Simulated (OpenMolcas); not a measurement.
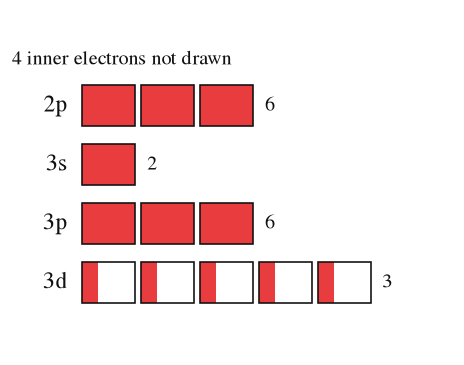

**Figure 1.** The outer shells of the leading configuration of the lowest level: a box for each of the 2l + 1 orbitals, shaded by the share of the shell that is filled, with the electron count at the right.

# Multiconfigurational calculation, with input and output: Cr³⁺

- system: Cr³⁺, among 6 point charges of −2 e at 2.06 Å, octahedron (Oh), whose field is part of the energies.
- method: state-averaged CASSCF, active space 3 electrons in the shell 3d, basis ANO-RCC-VDZP, DKH2 scalar Hamiltonian, spin-orbit coupling by RASSI with atomic mean-field integrals (OpenMolcas)

## Input
```
&GATEWAY
Coord
1

Cr 0.0 0.0 0.0
Basis=ANO-RCC-VDZP
Group=XYZ
NoMove
AngMom=0.0 0.0 0.0
AMFI
XField
3 Angstrom 0
2.060000 0.000000 0.000000 -2.000000
0.000000 2.060000 0.000000 -2.000000
0.000000 0.000000 2.060000 -2.000000
&SEWARD
&RASSCF
FileOrb=start.orb
Symmetry=1
Spin=4
nActEl=3 0 0
Inactive=3 6
Ras2=5 0
CIRoot=10 10 1
SDav=10
CIMx=300
Iter=120 100
PrWF=0.3
OrbListing=Nothing
MaxOrb=0
>>> COPY $Project.JobIph JOB001
&RASSCF
FileOrb=start.orb
Symmetry=1
Spin=2
nActEl=3 0 0
Inactive=3 6
Ras2=5 0
CIRoot=40 40 1
SDav=40
CIMx=300
Iter=120 100
PrWF=0.3
OrbListing=Nothing
MaxOrb=0
>>> COPY $Project.JobIph JOB002
&RASSI
NrOfJobIphs=2 10 40
1 2 3 4 5 6 7 8 9 10
1 2 3 4 5 6 7 8 9 10 11 12 13 14 15 16 17 18 19 20 21 22 23 24 25 26 27
28 29 30 31 32 33 34 35 36 37 38 39 40
IphNames
JOB001
JOB002
EJob
SpinOrbit
DIPRint=1.0
SOCoupling=1000.0
Subsets=2
Property=9
'ANGMOM' 1 'ANGMOM' 2 'ANGMOM' 3 'MLTPL  1' 1 'MLTPL  1' 2 'MLTPL  1' 3
'AMFI' 1 'AMFI' 2 'AMFI' 3
SOProperty=3
'ANGMOM' 1 'ANGMOM' 2 'ANGMOM' 3
```

The file start.orb holds starting orbitals from an earlier step. A driver script formed the levels outside the program, from RASSI's spin-orbit matrix and the active-space energies, averaged over the components of each term or state.

Run as:
```bash
OMP_NUM_THREADS=1 MOLCAS_MEM=1689 MOLCAS_PROJECT=a pymolcas a.inp > a.log  # once for each step of the input, in one work folder
```

## Output (extracts)
```
--- SEWARD ---
Basis set label: CR.ANO-RCC...5S4P2D1F.

      Electronic valence basis set:
      ------------------
      Associated Effective Charge  24.000000 au
      Associated Actual Charge     24.000000 au
      Nuclear Model: Point charge

      Shell  nPrim  nBasis  Cartesian Spherical Contaminant
         s      21       5        X
         p      15       4        X
         d      10       2                 X
         f       6       1                 X
                  Relativistic Douglas-Kroll-Hess integrals:
                    - DKH order of Hamiltonian: 2
                    - DKH order of Properties : 0
                  Atomic mean-field integrals
--- RASSCF ---
Wave function specifications:
      -----------------------------

      Number of closed shell electrons          18
      Number of electrons in active shells       3
      Max number of holes in RAS1 space          0
      Max nr of electrons in RAS3 space          0
      Number of inactive orbitals                9
      Number of active orbitals                  5
      Number of secondary orbitals              20
      Spin quantum number                      1.5
      State symmetry                             1
Orbital specifications:
      -----------------------

      Symmetry species                           1   2
                                                ag  au
      Frozen orbitals                            0   0
      Inactive orbitals                          3   6
      Active orbitals                            5   0
      RAS1 orbitals                              0   0
      RAS2 orbitals                              5   0
      RAS3 orbitals                              0   0
      Secondary orbitals                         7  13
      Deleted orbitals                           0   0
      Number of basis functions                 15  19
      Number of CSFs                            10
      Number of root(s) required                10
      Iter CI   SX   CI       RASSCF       Energy    max ROT     max BLB   max BLB  Level Ln srch  Step   QN
          iter iter root      energy       change     param      element    value   shift minimum  type update
 Nr of preliminary CI iterations:   1
      Total energies have been shifted. Add                -1000.00 au
        1   1    6    0   -56.74328283    0.00E+00  -2.25E-01*   5  11 2 -3.81E-01*  0.11   0.00    SX    NO
        2   1    6    0   -56.96670630   -2.23E-01* -4.45E-02    6  12 2  2.05E-01*  0.40   0.00    SX    NO
        3   1    5    0   -56.98514852   -1.84E-02* -1.97E-02    5  11 2 -3.58E-02*  0.30   0.00    SX    NO
        4   1    5    0   -56.98669541   -1.55E-03*  5.50E-03    6  12 2  1.89E-02*  0.33   0.00    SX    NO
        5   1    5    0   -56.98688342   -1.88E-04*  1.66E-03    6  12 2 -5.16E-03*  0.32   0.75    QN   YES
        6   1    4    0   -56.98690775   -2.43E-05*  8.54E-05    3  10 1  1.81E-04*  0.33   1.01    QN   YES
        7   1    4    0   -56.98690781   -5.68E-08* -2.15E-05    3  10 1  5.37E-05   0.33   1.27    QN   YES
        8   1    3    0   -56.98690781   -3.08E-09  -5.86E-07    6   9 2 -1.37E-06   0.33   1.01    QN   YES
      Convergence after  8 iterations
        9   1    3    0   -56.98690781   -2.27E-12  -5.86E-07    6   9 2 -2.22E-07   0.33   1.01    QN   YES
      Natural orbitals and occupation numbers for root  1
      sym 1:   1.000000   1.000000  -0.000000   0.000000   1.000000
      Natural orbitals and occupation numbers for root  2
      sym 1:   0.230753   0.769247   0.230753   0.769247   1.000000
      Natural orbitals and occupation numbers for root  3
      sym 1:   0.837672   0.162328   1.000000   0.162328   0.837672
::    RASSCF root number  1 Total energy:  -1057.03429026
::    RASSCF root number  2 Total energy:  -1057.01473497
::    RASSCF root number  3 Total energy:  -1057.01473497
::    RASSCF root number  4 Total energy:  -1057.01473497
::    RASSCF root number  5 Total energy:  -1056.99951828
::    RASSCF root number  6 Total energy:  -1056.99951828
::    RASSCF root number  7 Total energy:  -1056.99951828
::    RASSCF root number  8 Total energy:  -1056.93067603
::    RASSCF root number  9 Total energy:  -1056.93067603
::    RASSCF root number 10 Total energy:  -1056.93067603
--- RASSCF ---
Wave function specifications:
      -----------------------------

      Number of closed shell electrons          18
      Number of electrons in active shells       3
      Max number of holes in RAS1 space          0
      Max nr of electrons in RAS3 space          0
      Number of inactive orbitals                9
      Number of active orbitals                  5
      Number of secondary orbitals              20
      Spin quantum number                      0.5
      State symmetry                             1
Orbital specifications:
      -----------------------

      Symmetry species                           1   2
                                                ag  au
      Frozen orbitals                            0   0
      Inactive orbitals                          3   6
      Active orbitals                            5   0
      RAS1 orbitals                              0   0
      RAS2 orbitals                              5   0
      RAS3 orbitals                              0   0
      Secondary orbitals                         7  13
      Deleted orbitals                           0   0
      Number of basis functions                 15  19
      Number of CSFs                            40
      Number of root(s) required                40
      Iter CI   SX   CI       RASSCF       Energy    max ROT     max BLB   max BLB  Level Ln srch  Step   QN
          iter iter root      energy       change     param      element    value   shift minimum  type update
 Nr of preliminary CI iterations:   1
      Total energies have been shifted. Add                -1000.00 au
        1   1    3    0   -56.87163417    0.00E+00   1.43E-02    4  11 1 -1.15E-02*  0.32   0.00    SX    NO
        2   1    5    0   -56.87266250   -1.03E-03*  1.44E-03    5  10 2 -1.40E-02*  0.30   0.00    SX    NO
        3   1    5    0   -56.87274616   -8.37E-05*  1.40E-03    5  10 2  1.91E-03*  0.30   0.00    SX    NO
        4   1    5    0   -56.87275462   -8.45E-06* -2.78E-04    5  10 2 -1.40E-03*  0.30   0.00    SX    NO
        5   1    4    0   -56.87275558   -9.62E-07* -1.15E-04    5  10 2  3.46E-04*  0.30   0.76    QN   YES
        6   1    3    0   -56.87275571   -1.34E-07* -1.17E-05    3  10 1 -2.20E-05   0.30   1.03    QN   YES
        7   1    3    0   -56.87275571   -1.13E-09  -1.91E-06    3  10 1 -6.10E-06   0.30   1.20    QN   YES
      Convergence after  7 iterations
        8   1    3    0   -56.87275571   -3.96E-11  -1.91E-06    5   7 2  1.25E-07   0.30   1.20    QN   YES
      Natural orbitals and occupation numbers for root  1
      sym 1:   0.891115   0.109435   0.989796   0.078463   0.931191
      Natural orbitals and occupation numbers for root  2
      sym 1:   0.983620   0.078463   0.884938   0.109435   0.943544
      Natural orbitals and occupation numbers for root  3
      sym 1:   0.929169   0.135041   0.915067   0.170810   0.849913
::    RASSCF root number  1 Total energy:  -1056.94553132
::    RASSCF root number  2 Total energy:  -1056.94553132
::    RASSCF root number  3 Total energy:  -1056.94239796
::    RASSCF root number  4 Total energy:  -1056.94239796
::    RASSCF root number  5 Total energy:  -1056.94239796
::    RASSCF root number  6 Total energy:  -1056.93591156
::    RASSCF root number  7 Total energy:  -1056.92926545
::    RASSCF root number  8 Total energy:  -1056.92926545
::    RASSCF root number  9 Total energy:  -1056.92926545
::    RASSCF root number 10 Total energy:  -1056.91469714
::    RASSCF root number 11 Total energy:  -1056.91469714
::    RASSCF root number 12 Total energy:  -1056.91469714
::    RASSCF root number 13 Total energy:  -1056.91450877
::    RASSCF root number 14 Total energy:  -1056.91450877
::    RASSCF root number 15 Total energy:  -1056.91450877
::    RASSCF root number 16 Total energy:  -1056.90601943
::    RASSCF root number 17 Total energy:  -1056.90601943
::    RASSCF root number 18 Total energy:  -1056.89807481
::    RASSCF root number 19 Total energy:  -1056.89807481
::    RASSCF root number 20 Total energy:  -1056.89807481
::    RASSCF root number 21 Total energy:  -1056.89379629
::    RASSCF root number 22 Total energy:  -1056.89379629
::    RASSCF root number 23 Total energy:  -1056.89379629
::    RASSCF root number 24 Total energy:  -1056.88662776
::    RASSCF root number 25 Total energy:  -1056.88662776
::    RASSCF root number 26 Total energy:  -1056.88662776
::    RASSCF root number 27 Total energy:  -1056.87411164
::    RASSCF root number 28 Total energy:  -1056.87411164
::    RASSCF root number 29 Total energy:  -1056.83174479
::    RASSCF root number 30 Total energy:  -1056.82909667
--- RASSI ---
SPIN-FREE ENERGIES:
  (Shifted by EMIN (a.u.) =      -1057.0342902558)

 SF State       Relative EMIN(au)   Rel lowest level(eV)    D:o, cm**(-1)      L_eff

     1             0.0000000000        0.0000000000              0.0000         3.0
     2             0.0195552885        0.5321265094           4291.8897         3.0
     3             0.0195552885        0.5321265094           4291.8897         3.0
     4             0.0195552885        0.5321265094           4291.8897         3.0
     5             0.0347719772        0.9461937030           7631.5669         3.0
     6             0.0347719772        0.9461937030           7631.5669         3.0
     7             0.0347719772        0.9461937030           7631.5669         3.0
    11             0.0887589345        2.4152536501          19480.3344         4.0
    12             0.0887589345        2.4152536501          19480.3344         4.0
    13             0.0918922923        2.5005166593          20168.0270         4.1
    14             0.0918922923        2.5005166593          20168.0270         4.1
    15             0.0918922923        2.5005166593          20168.0270         4.1
    16             0.0983786966        2.6770207115          21591.6282         4.0
     8             0.1036142213        2.8194865957          22740.6930         1.0
     9             0.1036142213        2.8194865957          22740.6930         1.0
    10             0.1036142213        2.8194865957          22740.6930         1.0
    17             0.1050248050        2.8578705338          23050.2804         3.8
    18             0.1050248050        2.8578705338          23050.2804         3.8
    19             0.1050248050        2.8578705338          23050.2804         3.8
    20             0.1195931112        3.2542943406          26247.6540         4.5
    21             0.1195931112        3.2542943406          26247.6540         4.5
    22             0.1195931112        3.2542943406          26247.6540         4.5
    23             0.1197814864        3.2594202903          26288.9976         3.8
    24             0.1197814864        3.2594202903          26288.9976         3.8
    25             0.1197814864        3.2594202903          26288.9976         3.8
    26             0.1282708226        3.4904268988          28152.1915         4.0
    27             0.1282708226        3.4904268988          28152.1915         4.0
    28             0.1362154426        3.7066110209          29895.8340         3.7
    29             0.1362154426        3.7066110209          29895.8340         3.7
    30             0.1362154426        3.7066110209          29895.8340         3.7
    31             0.1404939667        3.8230355937          30834.8616         4.6
    32             0.1404939667        3.8230355937          30834.8616         4.6
    33             0.1404939667        3.8230355937          30834.8616         4.6
    34             0.1476624984        4.0181012788          32408.1724         3.1
    35             0.1476624984        4.0181012788          32408.1724         3.1
    36             0.1476624984        4.0181012788          32408.1724         3.1
    37             0.1601786182        4.3586822478          35155.1432         3.5
    38             0.1601786182        4.3586822478          35155.1432         3.5
    39             0.2025454657        5.5115428990          44453.5914         3.0
    40             0.2051935869        5.5836019478          45034.7868         3.0
Eigenvalues of complex Hamiltonian:
   -----------------------------------
  (Shifted by EMIN (a.u.) =      -1057.0342902558)

 SO State       Relative EMIN(au)   Rel lowest level(eV)    D:o, cm**(-1)     J-value

     1            -0.0001989606        0.0000000000              0.0000         2.7
     2            -0.0001989606        0.0000000000              0.0000         2.6
     3            -0.0001989606        0.0000000000              0.0000         2.7
     4            -0.0001989606        0.0000000000              0.0000         2.6
     5             0.0189410292        0.5208256530           4200.7422         2.5
     6             0.0189410292        0.5208256530           4200.7422         2.5
     7             0.0192984935        0.5305527538           4279.1965         2.6
     8             0.0192984935        0.5305527538           4279.1965         2.8
     9             0.0192984935        0.5305527538           4279.1965         2.6
    10             0.0192984935        0.5305527538           4279.1965         2.8
    11             0.0196311990        0.5396061326           4352.2170         2.6
    12             0.0196311990        0.5396061326           4352.2170         2.9
    13             0.0196311990        0.5396061326           4352.2170         2.6
    14             0.0196311990        0.5396061326           4352.2170         2.9
    15             0.0198287825        0.5449826514           4395.5815         2.9
    16             0.0198287825        0.5449826514           4395.5815         2.9
    17             0.0337777907        0.9245545025           7457.0350         2.3
    18             0.0337777907        0.9245545025           7457.0350         2.3
    19             0.0339581708        0.9294628959           7496.6238         2.5
    20             0.0339581708        0.9294628959           7496.6238         2.6
    21             0.0339581708        0.9294628959           7496.6238         2.5
    22             0.0339581708        0.9294628959           7496.6238         2.6
    23             0.0355031576        0.9715041260           7835.7092         3.5
    24             0.0355031576        0.9715041260           7835.7092         3.4
    25             0.0355031576        0.9715041260           7835.7092         2.9
    26             0.0355031576        0.9715041260           7835.7092         2.8
    27             0.0364007850        0.9959298139           8032.7157         3.5
    28             0.0364007850        0.9959298139           8032.7157         3.5
    29             0.0885110294        2.4139218002          19469.5923         3.3
    30             0.0885110294        2.4139218002          19469.5923         3.3
    31             0.0885110294        2.4139218002          19469.5923         2.9
    32             0.0885110294        2.4139218002          19469.5923         2.9
    33             0.0917431826        2.5018731691          20178.9680         3.6
    34             0.0917431826        2.5018731691          20178.9680         3.6
    35             0.0917431826        2.5018731691          20178.9680         3.3
    36             0.0917431826        2.5018731691          20178.9680         3.3
    37             0.0920931236        2.5113955492          20255.7711         3.0
    38             0.0920931236        2.5113955492          20255.7711         3.0
    39             0.0986775634        2.6905672842          21700.8886         3.4
    40             0.0986775634        2.6905672842          21700.8886         3.4
    41             0.1024163024        2.7923035553          22521.4470         0.5
Weights of the five most important spin-orbit-free states for each spin-orbit state.

 SO State  Total energy (au)           Spin-free states, spin, and weights
 -------------------------------------------------------------------------------------------------------
    1        -0.000199       1 1.5  0.9914    4 1.5  0.0045    3 1.5  0.0027    2 1.5  0.0011   19 0.5  0.0001
    2        -0.000199       1 1.5  0.9914    2 1.5  0.0039    3 1.5  0.0029    4 1.5  0.0015   17 0.5  0.0002
    3        -0.000199       1 1.5  0.9914    3 1.5  0.0037    2 1.5  0.0028    4 1.5  0.0018   17 0.5  0.0001
    4        -0.000199       1 1.5  0.9914    2 1.5  0.0033    4 1.5  0.0032    3 1.5  0.0018   18 0.5  0.0001
    5         0.018941       2 1.5  0.3324    4 1.5  0.3324    3 1.5  0.3324    7 1.5  0.0009    5 1.5  0.0009
    6         0.018941       4 1.5  0.3324    2 1.5  0.3324    3 1.5  0.3324    6 1.5  0.0009    7 1.5  0.0009
    7         0.019298       4 1.5  0.4158    2 1.5  0.3487    3 1.5  0.2159    1 1.5  0.0078    5 1.5  0.0046
    8         0.019298       3 1.5  0.4671    4 1.5  0.3153    2 1.5  0.1981    1 1.5  0.0078    6 1.5  0.0049
    9         0.019298       2 1.5  0.4192    3 1.5  0.2967    4 1.5  0.2646    1 1.5  0.0078    5 1.5  0.0042
   10         0.019298       2 1.5  0.3412    3 1.5  0.3276    4 1.5  0.3116    1 1.5  0.0078    6 1.5  0.0046
   11         0.019631       4 1.5  0.3705    3 1.5  0.3587    2 1.5  0.2578    5 1.5  0.0045    7 1.5  0.0043
   12         0.019631       2 1.5  0.3972    3 1.5  0.2977    4 1.5  0.2921    6 1.5  0.0047    5 1.5  0.0038
```

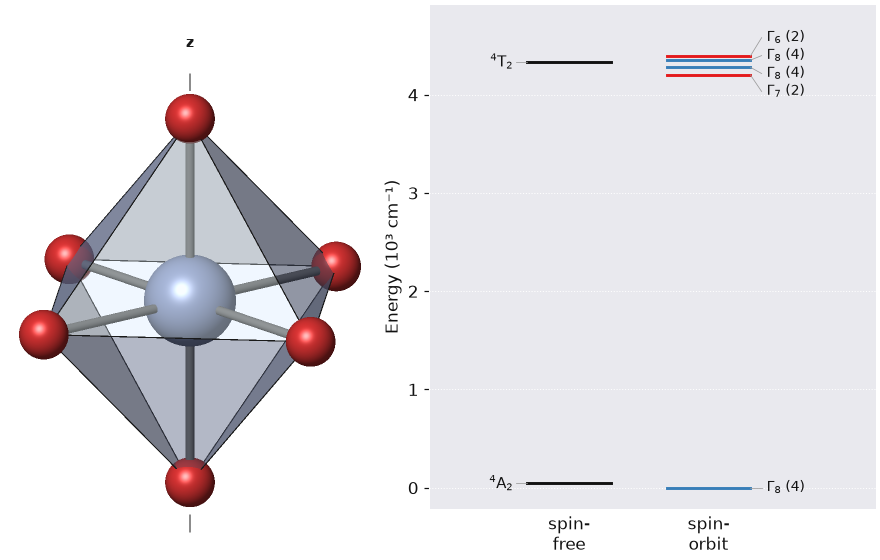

**Figure 2.** Cr³⁺ (3d³) among 6 point charges of −2 e at 2.06 Å, arranged as: octahedron (Oh), with its levels. Labels give the representation in O, Td, D4 or D3 as the site allows (double group for half-integer spin) where it could be assigned and, in brackets, the degeneracy; spin-free states, where drawn, share the zero of the spin-orbit levels. The ground level is Γ₈, 4-fold degenerate, 100 % from states of spin multiplicity 4. The next level lies at 4,200 cm⁻¹ (Γ₇). The lowest spin-free state is ⁴A₂, from the free-ion F term; of the same spin there follows at 4,290 cm⁻¹ (⁴T₂) above it.

## Results in brief

- outcome: converged
- energy of the lowest spin-free term: −1057.03429 hartree
- energy of the lowest spin-orbit level: −1057.03449 hartree
- largest spread among components of a term: 0.0 cm⁻¹
- hardware: 1 thread of AMD EPYC (Zen 5), 128 GiB of memory available, shared host
- wall time: 6.7 s

## Remarks

Without dynamic correlation the splittings between terms come out too large, often by 20 to 50 %. To bear in mind: point charges lack covalency, field too small at true ligand charges.
